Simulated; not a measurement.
# Bands, cutoff and cost in G0W0 for CBrF3 (P2_1/c), part 2 of 2

Wanted: a G0W0 gap for CBrF3 (P2_1/c) that is converged in bands and cutoff, or an estimate of the limit.

G0W0 on PBE, plane waves, PAW; PAW set soft_1. Known limits of the many-body steps: not at the basis limit; no spin-orbit coupling; coarse k mesh.

So far. Step 4 (1052 empty bands, screening to 120 eV): Against the run with 2×2×2 mesh, 489 empty bands, screening to 72 eV, PAW set soft_1 files, the gap moves by −0.019 eV.

### 5. Changing the frequency model: 2×2×2 mesh, 1052 empty bands, screening to 120 eV, plasmon pole, PAW set soft_1 files

A plasmon pole stands in for the full frequency dependence of the screening; this run shows what that costs in accuracy.

Input file input.yaml:

```yaml
crystal:
  lattice:
    - [7.9616, 0.0, 0.0]
    - [0.0, 5.8533, 0.0]
    - [-3.0148630402, 0.0, 7.5675568613]
  atoms:
    - { symbol: C, position: [0.8019228836, 0.1087765861, 0.6875466131] }
    - { symbol: C, position: [0.1980771164, 0.6087765861, 0.8124533869] }
    - { symbol: C, position: [0.1980771164, 0.8912234139, 0.3124533869] }
    - { symbol: C, position: [0.8019228836, 0.3912234139, 0.1875466131] }
    - { symbol: Br, position: [0.6476672577, 0.8868198133, 0.741661624] }
    - { symbol: Br, position: [0.3523327423, 0.3868198133, 0.758338376] }
    - { symbol: Br, position: [0.3523327423, 0.1131801867, 0.258338376] }
    - { symbol: Br, position: [0.6476672577, 0.6131801867, 0.241661624] }
    - { symbol: F, position: [0.9620068759, 0.121725103, 0.8217929354] }
    - { symbol: F, position: [0.0379931241, 0.621725103, 0.6782070646] }
    - { symbol: F, position: [0.0379931241, 0.878274897, 0.1782070646] }
    - { symbol: F, position: [0.9620068759, 0.378274897, 0.3217929354] }
    - { symbol: F, position: [0.7241975736, 0.3156138772, 0.6613413935] }
    - { symbol: F, position: [0.2758024264, 0.8156138772, 0.8386586065] }
    - { symbol: F, position: [0.2758024264, 0.6843861228, 0.3386586065] }
    - { symbol: F, position: [0.7241975736, 0.1843861228, 0.1613413935] }
    - { symbol: F, position: [0.8298667462, 0.0478050269, 0.5413839642] }
    - { symbol: F, position: [0.1701332538, 0.5478050269, 0.9586160358] }
    - { symbol: F, position: [0.1701332538, 0.9521949731, 0.4586160358] }
    - { symbol: F, position: [0.8298667462, 0.4521949731, 0.0413839642] }
kpoints:
  mp_grid: { grid: [2, 2, 2] }
hamiltonian:
  xc: pbe
  pseudopotentials: { kind: paw, paw: { folder: soft_1 } }
scf:
  occupations: { method: fixed }
gw:
  n_empty_bands: 1052
  ecut_chi: 120.0
  qp_bands: [v4, c4]
  qp_kpoints: band_edges
  screening: { model: godby_needs }
```

Launch:

```bash
$ dft run input.yaml --threads 2 --pin off --max-ram 92160MiB --backend cuda --events-out ev --progress --plain --runs-dir out --devices 1 --max-vram 13GiB
```

Numbers of over 12 decimals in the logs are rounded to 6 here.

Log:

```text
GPUs: using 1 of 1 available (devices: 1).
[...]
GPU FFT provider: cuFFT
GPU libraries: cuBLAS 13.8.2, cuFFT 12.4.0, cuSOLVER 12.3.4
Crystal: 20 atoms, lattice volume = 352.661 Å³
Basis set: ecut = 420 eV, 6897 PW (Γ)
Bands: 84, of which v1, the nominal top of the filled ones, is band 64 counted from 1 (63 counted from 0)
Symmetry: 4 space group operations
[...]
k-points: 8
[...]
0    68      5.5727   -11.3782    -3.5220   -17.0967  0.8404     7.7991     7.7694  root
[...]
7    65      5.2538   -10.4724    -3.4021   -15.9416  0.8436     7.3409     7.3210  root
     7    66      5.2538   -10.4724    -3.4021   -15.9416  0.8436     7.3409     7.3210  root
     7    67      5.4070   -11.0222    -3.4519   -16.6250  0.8409     7.5798     7.5579  root
     7    68      5.4070   -11.0222    -3.4519   -16.6250  0.8409     7.5798     7.5579  root
[key lines of the parts left out:]
SCF converged after 10 iterations
Free energy (F): -21830.083603 eV
Fermi energy:    0.045670 eV
```

Run time: 93 s. Hardware: 1 × NVIDIA H100 80GB HBM3 (shared by 6 runs) with 2 threads of AMD EPYC 7R13 (Zen 3), shared host; peak memory 3.9 GiB; 2.5 min of CPU time.

This step gave:

| Property | Result |
| --- | --- |
| bands summed | 1116 |
| plasmon-pole fit frequency | 22.37 eV |
| RPA ε∞ on this mesh (eigenvalues) | 1.945, 2.125, 2.158 |
| plane waves in the screening matrix | 1037 |
| G0W0 gap on the mesh | 9.134 eV |
| k of the valence top | -0.5, -0.5, 0 |
| k of the conduction bottom | 0, 0, 0 |
| starting gap on the mesh | 4.916 eV |
| least direct G0W0 gap on the computed points | 9.187 eV |

Against the run with 2×2×2 mesh, 1052 empty bands, screening to 120 eV, PAW set soft_1 files, the gap moves by +0.10 eV.

### 6. Changing the files and raising the bands: 2×2×2 mesh, 1560 empty bands, screening to 156 eV, hard PAW files

Other atomic data (hard PAW) test the pseudisation: the cutoff goes from 420 to 1050 eV and the valence electrons from 128 to 168, which opens shells that were frozen. Bands and screening cutoff change too, so the step is no clean test of the files.

This step: G0W0 on PBE, plane waves, PAW.

input.yaml, as its differences from that of step 5:

```diff
@@ -30,3 +30,3 @@
   xc: pbe
-  pseudopotentials: { kind: paw, paw: { folder: soft_1 } }
+  pseudopotentials: { kind: paw, source: dft }
 scf:
@@ -34,6 +34,6 @@
 gw:
-  n_empty_bands: 1052
-  ecut_chi: 120.0
+  n_empty_bands: 1560
+  ecut_chi: 156.0
   qp_bands: [v4, c4]
   qp_kpoints: band_edges
-  screening: { model: godby_needs }
+  screening: { model: contour_deformation }
```

Log:

```text
GPUs: using 1 of 1 available (devices: 1).
[...]
GPU FFT provider: cuFFT
GPU libraries: cuBLAS 13.8.2, cuFFT 12.4.0, cuSOLVER 12.3.4
Crystal: 20 atoms, lattice volume = 352.661 Å³
Basis set: ecut = 1050 eV, 27277 PW (Γ)
Bands: 104, of which v1, the nominal top of the filled ones, is band 84 counted from 1 (83 counted from 0)
Symmetry: 4 space group operations
[...]
k-points: 8
[...]
0    88      6.3710   -11.3561    -3.7745   -17.0811  0.8285     8.3566     8.3214  root
[...]
7    85      6.0495   -10.4558    -3.6305   -15.9291  0.8342     7.9201     7.8922  root
     7    86      6.0495   -10.4558    -3.6305   -15.9291  0.8342     7.9201     7.8922  root
     7    87      6.2038   -11.0072    -3.6959   -16.6151  0.8306     8.1474     8.1156  root
     7    88      6.2038   -11.0072    -3.6959   -16.6151  0.8306     8.1474     8.1156  root
[key lines of the parts left out:]
SCF converged after 11 iterations
Free energy (F): -35245.315541 eV
Fermi energy:    0.836548 eV
```

Run time: 3.2 min. Hardware: 1 × NVIDIA H100 80GB HBM3 (shared by 6 runs) with 2 threads; peak memory 9.9 GiB; 5 min of CPU time.

Numbers from this step:

```yaml
bands_summed: 1644
rpa_eps_infinity_on_this_mesh_eigenvalues: 1.944, 2.122, 2.154
plane_waves_in_the_screening_matrix: 1547
g0w0_gap_on_the_mesh: 9.042 eV
k_of_the_valence_top: -0.5, -0.5, 0
k_of_the_conduction_bottom: 0, 0, 0
starting_gap_on_the_mesh: 4.921 eV
least_direct_g0w0_gap_on_the_computed_points: 9.094 eV
```

Against the run with 2×2×2 mesh, 1052 empty bands, screening to 120 eV, PAW set soft_1 files, the gap moves by +0.011 eV.

### 7. The runs together

Times are wall times on 1 × NVIDIA H100 80GB HBM3 (shared by 6 runs) with 2 threads of AMD EPYC 7R13 (Zen 3), shared host, good to a factor of about two.

```csv
mesh,files,frequency,bands summed,cutoff (eV),start (eV),G0W0 (eV),time,host memory (GiB)
2×2×2,PAW set soft_1,contour deformation,236,36,4.916,9.127,14 s,1.4
2×2×2,PAW set soft_1,contour deformation,553,72,4.916,9.050,23 s,2.0
2×2×2,PAW set soft_1,contour deformation,1116,120,4.916,9.031,82 s,3.2
2×2×2,PAW set soft_1,plasmon pole,1116,120,4.916,9.134,93 s,3.9
2×2×2,hard PAW,contour deformation,1644,156,4.921,9.042,3.2 min,9.9
```

How the two edges are built up, in eV (the quasiparticle level is the starting level plus Σx plus Σc less Vxc):

```csv
run,edge,start,Σx,Σc,Vxc,Z,QP
236 bands,valence top,0.05,-20.65,2.57,-16.41,0.84,-1.62
236 bands,conduction bottom,4.96,-10.20,-2.80,-15.54,0.85,7.50
553 bands,valence top,0.05,-20.65,2.31,-16.41,0.83,-1.88
553 bands,conduction bottom,4.96,-10.20,-3.13,-15.54,0.84,7.17
1116 bands,valence top,0.05,-20.65,2.06,-16.41,0.83,-2.13
1116 bands,conduction bottom,4.96,-10.20,-3.40,-15.54,0.84,6.90
```

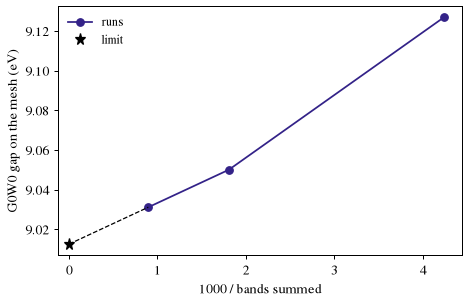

The gap against one over the number of bands; the dashed line carries the two highest rungs to the limit.

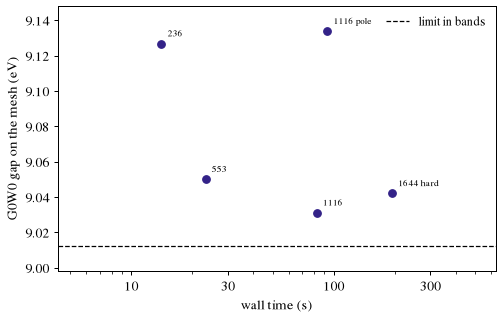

Result against wall time.

### 8. Results

- 236 bands, 36 eV: 9.127 eV
- 553 bands, 72 eV: 9.050 eV
- 1116 bands, 120 eV: 9.031 eV
- estimated limit in bands and cutoff: 9.01 eV
- mesh and start: 2×2×2, PBE

In words: A line in one over the bands through the two highest rungs gives 9.01 eV, −0.02 eV from the top rung; the pair below gives 8.99 eV, so the series converges faster than that law. The rungs stand 0.11 eV (236 bands), 0.04 eV (553 bands) and 0.02 eV (1116 bands) from it. From 236 to 1116 bands the gap moves by −0.10 eV while the time grows 5.8-fold. Σc changes by −0.51 eV at the valence top and −0.61 eV at the conduction bottom, so the levels themselves move more than the gap between them. The plasmon-pole model gives +0.10 eV against contour deformation, 2 % of the correction, and saved no time in this program. With hard PAW files and 1644 bands the gap is 9.04 eV; the line for the PAW set soft_1 files gives 9.03 eV at that count, a difference of +0.02 eV that holds the line's own error too. The cheapest rung within 0.1 eV of this estimate is that with 553 bands (23 s). The 2×2×2 mesh is coarse for this cell (its supercell is 12 Å along the shortest edge). The RPA ε∞ on it, from the PBE start, is 1.94, 2.13 and 2.16; such meshes misread the long-range screening, most where the gap is narrow. The many-body steps are scalar-relativistic: spin-orbit coupling is not in them.

[Paths, hosts, dates, memory and timing lines, banners, echoed tables and standing remarks are left out of the program output.]

[Logs are printed without paths, hosts, clocks, repeated set-up lines and the standing remarks that a program may print on its own settings, such as how far it seeks lower states.]

[Runs of the session that timed out or met a known fault of the program may be left out.]

[Cells called generated may have been cut or substituted from an entry of the Crystallography Open Database or the Materials Project.]

[Hosts, paths, dates, database ids (printed as entryN), source tags and the programs' standing remarks are cut or masked in the printed files.]
